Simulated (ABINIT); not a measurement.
**Band-structure run of FeO (part 1 of 4)**

FeO (R-3m, 2 atoms in the cell), computed with Kohn-Sham DFT of a periodic cell, PBE, PseudoDojo NC SR PBE v0.5 standard, spin-polarised (ABINIT 10.8.3).

The structure derives from an entry of the Crystallography Open Database.

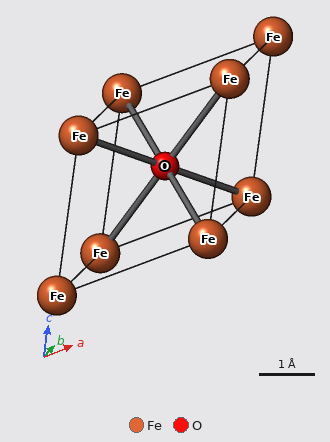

**Figure 1.** The structure as given in the input (ball-and-stick view of the reduced cell, seen slightly off an axis). An atom can appear more than once, as a periodic image. Near neighbours in the periodic cell (some may lie outside the picture): Fe has 6 O at 2.16 Å; O has 6 Fe at 2.16 Å.

Input:
```
# Datasets: ground state, then fixed potential
ndtset 2

# Pseudopotentials
pp_dirpath "./"
pseudos "Fe.upf, O.upf"

# Structure
acell 3*1.0
rprim
     2.8701555377     1.6570850723     4.7613110177
    -2.8701555377     1.6570850723     4.7613110177
     0.0000000000    -3.3141701446     4.7613110177
ntypat 2
znucl 26 8
natom 2
typat 1 2
xred
     0.0000000000     0.0000000000     0.0000000000
     0.5000000000     0.5000000000     0.5000000000

# Plane-wave basis
ecut 45.0

# Exchange and correlation
ixc 11

# Bands and occupations
occopt 3
tsmear 0.05 eV

# Spin
nsppol 2
spinat
     0.0000000000     0.0000000000     3.0000000000
     0.0000000000     0.0000000000     0.0000000000

# SCF cycle
nstep 100

# Output
iomode 3
prtwf 0
prteig 0
prtebands 0
enunit 1
prtden1 1

# Dataset 1
kptopt1 1
ngkpt1 7 7 7
nshiftk1 1
shiftk1 0.0 0.0 0.0
nband1 16
tolvrs1 1.0e-10

# Dataset 2: bands along G-L-B1
iscf2 -2
getden2 1
nband2 22
nbdbuf2 4
tolwfr2 1.0e-11
kptopt2 -2
ndivsm2 8
prteig2 1
kptbounds2
     0.0000000000     0.0000000000     0.0000000000
     0.5000000000     0.0000000000     0.0000000000
     0.5000000000     0.2474171719    -0.2474171719
```

Machine: 1 thread of Arm Neoverse V2, 24 GiB of memory available, shared host.

Launch command:
```bash
abinit run.abi > log 2>&1
```

What the program printed:
```
.Version 10.8.3 of ABINIT
 DATASET    1 : space group R-3 m (#166); Bravais hR (rhombohedral)
================================================================================
 Values of the parameters that define the memory need for DATASET  1.
     intxc =       0    ionmov =       0      iscf =       7    lmnmax =       6
     lnmax =       6     mgfft =      36  mpssoang =       3    mqgrid =    3001
     natom =       2  nloc_mem =       1    nspden =       2   nspinor =       1
    nsppol =       2      nsym =      12    n1xccc =    2501    ntypat =       2
    occopt =       3   xclevel =       2
       mpw =        1975          nfft =       46656          nkpt =          44
================================================================================
================================================================================

 DATASET    2 : space group R-3 m (#166); Bravais hR (rhombohedral)
================================================================================
 Values of the parameters that define the memory need for DATASET  2.
     intxc =       0    ionmov =       0      iscf =      -2    lmnmax =       6
     lnmax =       6     mgfft =      36  mpssoang =       3    mqgrid =    3001
     natom =       2  nloc_mem =       1    nspden =       2   nspinor =       1
    nsppol =       2      nsym =      12    n1xccc =    2501    ntypat =       2
    occopt =       3   xclevel =       2
       mpw =        1964          nfft =       46656          nkpt =          19
================================================================================
================================================================================

--------------------------------------------------------------------------------
------------- Echo of variables that govern the present computation ------------
--------------------------------------------------------------------------------
 -outvars: echo values of preprocessed input variables --------
            acell      1.0000000000E+00  1.0000000000E+00  1.0000000000E+00 Bohr
              amu      5.58470000E+01  1.59994000E+01
             ecut      4.50000000E+01 Hartree
           enunit           1
           getden1          0
           getden2          1
             iscf1          7
             iscf2         -2
              ixc          11
           jdtset        1    2
           kptopt1          1
           kptopt2         -2
         kptrlatt        7    0    0      0    7    0      0    0    7
          kptrlen1     4.01821775E+01
          kptrlen2     3.00000000E+01
            natom           2
            nband1         16
            nband2         22
           nbdbuf1          0
           nbdbuf2          4
           ndtset           2
           ndivsm1          0
           ndivsm2          8
            ngfft          36      36      36
             nkpt1         44
             nkpt2         19
           nspden           2
           nsppol           2
            nstep         100
             nsym          12
           ntypat           2
           occopt           3
        prtebands           0
           prteig1          0
           prteig2          1
            prtwf           0
            rprim      2.8701555377E+00  1.6570850723E+00  4.7613110177E+00
                      -2.8701555377E+00  1.6570850723E+00  4.7613110177E+00
                       0.0000000000E+00 -3.3141701446E+00  4.7613110177E+00
           shiftk1     0.00000000E+00  0.00000000E+00  0.00000000E+00
           shiftk2     5.00000000E-01  5.00000000E-01  5.00000000E-01
          spgroup         166
           spinat      0.0000000000E+00  0.0000000000E+00  3.0000000000E+00
                       0.0000000000E+00  0.0000000000E+00  0.0000000000E+00
           tolvrs1     1.00000000E-10
           tolvrs2     0.00000000E+00
           tolwfr1     0.00000000E+00
           tolwfr2     1.00000000E-11
           tsmear      1.83746611E-03 Hartree
            typat      1  2
           xangst      0.0000000000E+00  0.0000000000E+00  0.0000000000E+00
                       0.0000000000E+00  0.0000000000E+00  3.7793659243E+00
            xcart      0.0000000000E+00  0.0000000000E+00  0.0000000000E+00
                       0.0000000000E+00  0.0000000000E+00  7.1419665266E+00
             xred      0.0000000000E+00  0.0000000000E+00  0.0000000000E+00
                       5.0000000000E-01  5.0000000000E-01  5.0000000000E-01
            znucl       26.00000    8.00000

================================================================================

 chkinp: Checking input parameters for consistency, jdtset=   1.

 chkinp: Checking input parameters for consistency, jdtset=   2.

================================================================================
== DATASET  1 ==================================================================

--- !DatasetInfo
iteration_state: {dtset: 1, }
dimensions: {natom: 2, nkpt: 44, mband: 16, nsppol: 2, nspinor: 1, nspden: 2, mpw: 1975, }
cutoff_energies: {ecut:  45.0, pawecutdg:  -1.0, }
electrons: {nelect:   2.20000000E+01, charge:   0.00000000E+00, occopt:   3.00000000E+00, tsmear:   1.83746611E-03, }
meta: {optdriver: 0, ionmov: 0, optcell: 0, iscf: 7, paral_kgb: 0, }
...

 Exchange-correlation functional for the present dataset will be:
  GGA: Perdew-Burke-Ernzerhof functional - ixc=11
  J.P.Perdew, K.Burke, M.Ernzerhof, PRL 77, 3865 (1996)

 Real(R)+Recip(G) space primitive vectors, cartesian coordinates (Bohr,Bohr^-1):
 R(1)=  2.8701555  1.6570851  4.7613110  G(1)=  0.1742066  0.1005782  0.0700087
 R(2)= -2.8701555  1.6570851  4.7613110  G(2)= -0.1742066  0.1005782  0.0700087
 R(3)=  0.0000000 -3.3141701  4.7613110  G(3)=  0.0000000 -0.2011564  0.0700087
 Unit cell volume ucvol=  1.3587140E+02 bohr^3
 Angles (23,13,12)=  5.93069134E+01  5.93069134E+01  5.93069134E+01 degrees

 getcut: wavevector=  0.0000  0.0000  0.0000  ngfft=  36  36  36
         ecut(hartree)=     45.000   => boxcut(ratio)=   2.05524

--- Pseudopotential description ------------------------------------------------
- pspini: atom type   1  psp file is ./Fe.upf
12 -101130 2 -1 1426                          pspcod,pspxc,lmax,lloc,mmax
     nproj     2     2     2

- pspini: atom type   2  psp file is ./O.upf
12 -101130 2 -1 936                           pspcod,pspxc,lmax,lloc,mmax
     nproj     2     2     1

   4.66357594E+02                                ecore*ucvol(ha*bohr**3)
--------------------------------------------------------------------------------

================================================================================

--- !BeginCycle
iteration_state: {dtset: 1, }
solver: {iscf: 7, nstep: 100, nline: 4, wfoptalg: 0, }
tolerances: {tolvrs: 1.00E-10, }
...

     iter   Etot(hartree)      deltaE(h)  residm     vres2   difmagsph maxmagsph
 ETOT  1  -141.62709717879    -1.416E+02 3.701E-01 7.541E+02 3.179E+00 3.179E+00
 ETOT  2  -141.04533917016     5.818E-01 2.065E-02 7.462E+03 1.139E+00 2.040E+00
 ETOT  3  -141.84627515786    -8.009E-01 8.751E-03 1.860E+02 1.503E+00 3.543E+00
 ETOT  4  -141.86004493901    -1.377E-02 1.482E-03 5.451E+01 1.960E-02 3.558E+00
 ETOT  5  -141.86433617177    -4.291E-03 8.405E-04 4.682E+00 2.318E-02 3.565E+00
 ETOT  6  -141.86467813075    -3.420E-04 1.194E-03 1.020E+00 6.136E-03 3.563E+00
 ETOT  7  -141.86477103936    -9.291E-05 7.244E-04 2.260E-03 6.586E-03 3.563E+00
 ETOT  8  -141.86477095632     8.304E-08 5.075E-04 6.786E-03 1.706E-03 3.563E+00
 ETOT  9  -141.86477146431    -5.080E-07 5.318E-04 1.004E-03 2.867E-04 3.563E+00
 ETOT 10  -141.86477153738    -7.308E-08 4.064E-04 1.585E-04 5.129E-05 3.563E+00
 ETOT 11  -141.86477155136    -1.397E-08 3.306E-04 6.451E-07 3.129E-05 3.563E+00
 ETOT 12  -141.86477155149    -1.340E-10 3.160E-04 1.896E-07 1.063E-05 3.563E+00
 ETOT 13  -141.86477155152    -3.200E-11 1.964E-04 8.619E-08 3.023E-06 3.563E+00
 ETOT 14  -141.86477155154    -2.015E-11 2.099E-04 2.145E-08 1.585E-06 3.563E+00
 ETOT 15  -141.86477155155    -4.576E-12 1.288E-04 4.847E-10 5.426E-07 3.563E+00
 ETOT 16  -141.86477155155    -1.819E-12 1.245E-04 7.374E-11 3.931E-07 3.563E+00

 At SCF step   16       vres2   =  7.37E-11 < tolvrs=  1.00E-10 =>converged.

 Cartesian components of stress tensor (hartree/bohr^3)
  sigma(1 1)=  5.36285209E-05  sigma(3 2)=  0.00000000E+00
  sigma(2 2)=  5.36285211E-05  sigma(3 1)=  0.00000000E+00
  sigma(3 3)=  9.51396660E-05  sigma(2 1)=  0.00000000E+00

--- !ResultsGS
iteration_state: {dtset: 1, }
comment   : Summary of ground state results
lattice_vectors:
- [  2.8701555,   1.6570851,   4.7613110, ]
- [ -2.8701555,   1.6570851,   4.7613110, ]
- [  0.0000000,  -3.3141701,   4.7613110, ]
lattice_lengths: [   5.80119,    5.80119,    5.80119, ]
lattice_angles: [ 59.307,  59.307,  59.307, ] # degrees, (23, 13, 12)
lattice_volume:   1.3587140E+02
convergence: {deltae: -1.819E-12, res2:  7.374E-11, residm:  1.245E-04, diffor: null, }
etotal    :  -1.41864772E+02
entropy   :   0.00000000E+00
fermie    :   3.80492568E-01
cartesian_stress_tensor: # hartree/bohr^3
- [  5.36285209E-05,   0.00000000E+00,   0.00000000E+00, ]
- [  0.00000000E+00,   5.36285211E-05,   0.00000000E+00, ]
- [  0.00000000E+00,   0.00000000E+00,   9.51396660E-05, ]
pressure_GPa:  -1.9849E+00
xred      :
- [  0.0000E+00,   0.0000E+00,   0.0000E+00, Fe]
- [  5.0000E-01,   5.0000E-01,   5.0000E-01,  O]
cartesian_forces: # hartree/bohr
- [ -0.00000000E+00,  -0.00000000E+00,  -0.00000000E+00, ]
- [ -0.00000000E+00,  -0.00000000E+00,  -0.00000000E+00, ]
force_length_stats: {min:   0.00000000E+00, max:   0.00000000E+00, mean:   0.00000000E+00, }
...

 Integrated electronic and magnetization densities in atomic spheres:
 ------------------------------------------------------------------------------------------------------------
 Radius=ratsph(iatom), smearing ratsm=  0.0000. Diff(up-dn)=approximate z local magnetic moment.
    Atom    Radius    up_density   dn_density  Total(up+dn)  Diff(up-dn)
    1 Fe   2.00000     8.724596     5.161994     13.886590     3.562603
    2  O   2.00000     3.272479     2.946139      6.218618     0.326340
 ------------------------------------------------------------------------------------------------------------
  Sum:                11.997075     8.108133     20.105208     3.888942
 Total magnetization (from the atomic spheres):                3.888942
 Total magnetization (exact up - dn):                          4.003850

================================================================================

 ----iterations are completed or convergence reached----

 Mean square residual over all n,k,spin=   33.901E-08; max=  12.447E-05
 reduced coordinates (array xred) for    2 atoms
       0.000000000000      0.000000000000      0.000000000000
       0.500000000000      0.500000000000      0.500000000000
 rms dE/dt=  0.0000E+00; max dE/dt=  0.0000E+00; dE/dt below (all hartree)
    1       0.000000000000      0.000000000000      0.000000000000
    2       0.000000000000      0.000000000000      0.000000000000

 cartesian coordinates (angstrom) at end:
    1      0.00000000000000     0.00000000000000     0.00000000000000
    2      0.00000000000000     0.00000000000000     3.77936592431835

 cartesian forces (hartree/bohr) at end:
    1     -0.00000000000000    -0.00000000000000    -0.00000000000000
    2     -0.00000000000000    -0.00000000000000    -0.00000000000000
 frms,max,avg= 0.0000000E+00 0.0000000E+00   0.000E+00  0.000E+00  0.000E+00 h/b

 cartesian forces (eV/Angstrom) at end:
    1     -0.00000000000000    -0.00000000000000    -0.00000000000000
    2     -0.00000000000000    -0.00000000000000    -0.00000000000000
 frms,max,avg= 0.0000000E+00 0.0000000E+00   0.000E+00  0.000E+00  0.000E+00 e/A
 length scales=  1.000000000000  1.000000000000  1.000000000000 bohr
              =  0.529177210544  0.529177210544  0.529177210544 angstroms
 Fermi (or HOMO) energy (eV) =  10.35373   Average Vxc (eV)= -12.57459
 Eigenvalues (   eV  ) for nkpt=  44  k points, SPIN UP:
 kpt#   1, nband= 16, wtk=  0.00292, kpt=  0.0000  0.0000  0.0000 (reduced coord)
 -79.55702  -45.71375  -45.70186  -45.70186  -10.39998    6.22322    6.27864    6.27864
   6.36127    6.42129    6.42129    6.46139    6.46139   10.32051   25.53139   26.91172
 prteigrs : prtvol=0 or 1, do not print more k-points.

 Eigenvalues (   eV  ) for nkpt=  44  k points, SPIN DOWN:
 kpt#   1, nband= 16, wtk=  0.00292, kpt=  0.0000  0.0000  0.0000 (reduced coord)
 -75.65139  -41.61624  -41.61624  -41.61419   -9.88097    6.92620    7.02882    7.02882
   9.57754    9.67263    9.67263   10.63004   10.63004   11.04679   25.44363   27.85361
 prteigrs : prtvol=0 or 1, do not print more k-points.

--- !EnergyTerms
iteration_state     : {dtset: 1, }
comment             : Components of total free energy in Hartree
kinetic             :  6.90690914332718E+01
hartree             :  3.76883067116303E+01
xc                  : -2.20180137037773E+01
Ewald energy        : -9.48452022217218E+01
psp_core            :  3.43234562875101E+00
local_psp           : -1.25440946201791E+02
non_local_psp       : -9.75001646659836E+00
internal            : -1.41864434820235E+02
'-kT*entropy'       : -3.36731314511518E-04
total_energy        : -1.41864771551550E+02
total_energy_eV     : -3.86033709338708E+03
band_energy         : -1.33395027750267E+01
...

 Cartesian components of stress tensor (hartree/bohr^3)
  sigma(1 1)=  5.36285209E-05  sigma(3 2)=  0.00000000E+00
  sigma(2 2)=  5.36285211E-05  sigma(3 1)=  0.00000000E+00
  sigma(3 3)=  9.51396660E-05  sigma(2 1)=  0.00000000E+00

-Cartesian components of stress tensor (GPa)         [Pressure= -1.9849E+00 GPa]
- sigma(1 1)=  1.57780556E+00  sigma(3 2)=  0.00000000E+00
- sigma(2 2)=  1.57780556E+00  sigma(3 1)=  0.00000000E+00
- sigma(3 3)=  2.79910561E+00  sigma(2 1)=  0.00000000E+00

================================================================================
== DATASET  2 ==================================================================

--- !DatasetInfo
iteration_state: {dtset: 2, }
dimensions: {natom: 2, nkpt: 19, mband: 22, nsppol: 2, nspinor: 1, nspden: 2, mpw: 1964, }
cutoff_energies: {ecut:  45.0, pawecutdg:  -1.0, }
electrons: {nelect:   2.20000000E+01, charge:   0.00000000E+00, occopt:   3.00000000E+00, tsmear:   1.83746611E-03, }
meta: {optdriver: 0, ionmov: 0, optcell: 0, iscf: -2, paral_kgb: 0, }
...

 mkfilename : getden/=0, take file _DEN from output of DATASET   1.

 Exchange-correlation functional for the present dataset will be:
  GGA: Perdew-Burke-Ernzerhof functional - ixc=11
  J.P.Perdew, K.Burke, M.Ernzerhof, PRL 77, 3865 (1996)

 Real(R)+Recip(G) space primitive vectors, cartesian coordinates (Bohr,Bohr^-1):
 R(1)=  2.8701555  1.6570851  4.7613110  G(1)=  0.1742066  0.1005782  0.0700087
 R(2)= -2.8701555  1.6570851  4.7613110  G(2)= -0.1742066  0.1005782  0.0700087
 R(3)=  0.0000000 -3.3141701  4.7613110  G(3)=  0.0000000 -0.2011564  0.0700087
 Unit cell volume ucvol=  1.3587140E+02 bohr^3
 Angles (23,13,12)=  5.93069134E+01  5.93069134E+01  5.93069134E+01 degrees

 getcut: wavevector=  0.0000  0.0000  0.0000  ngfft=  36  36  36
         ecut(hartree)=     45.000   => boxcut(ratio)=   2.05524
--------------------------------------------------------------------------------

================================================================================
```

Cost: the PBE band structure behind this (2 atoms in its input) took 2.1 min of wall time on one thread of Arm Neoverse V2. The machine was shared, so the time is rough.
